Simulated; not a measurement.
# How the atoms sit in CsHgBr₃

CsHgBr₃ (space group P4/mbm, No. 127), with a = 7.859 Å and c = 5.636 Å. This is the relaxed structure, by PBEsol.

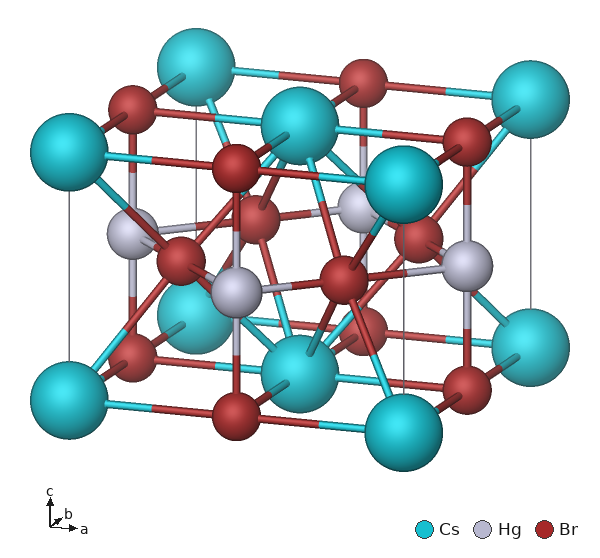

An atom on a face belongs half to this cell, one on an edge a quarter and one at a corner an eighth, since the neighbouring cells share it. That gives:

| element | place | drawn | share of each | atoms |
| --- | --- | --- | --- | --- |
| Cs | at a corner | 8 | 1/8 | 1 |
| Cs | on a face | 2 | 1/2 | 1 |
| Hg | on a face | 4 | 1/2 | 2 |
| Br | on an edge | 8 | 1/4 | 2 |
| Br | inside | 4 | 1 | 4 |

So the cell holds 2 Cs, 2 Hg and 6 Br, which is two formula units of CsHgBr₃.

Its volume is 348.08 Å³ and the atoms in it weigh 1146.42 u, so the density is 1146.42 × 1.6605 / 348.08 = 5.47 g/cm³.

Cost of the run (cell relaxation, PBEsol, CsHgBr3, 10 atoms, k-mesh 6×6×6, cutoff 420 eV): 41 s of wall time on 4 threads of Arm Neoverse V2, shared host.
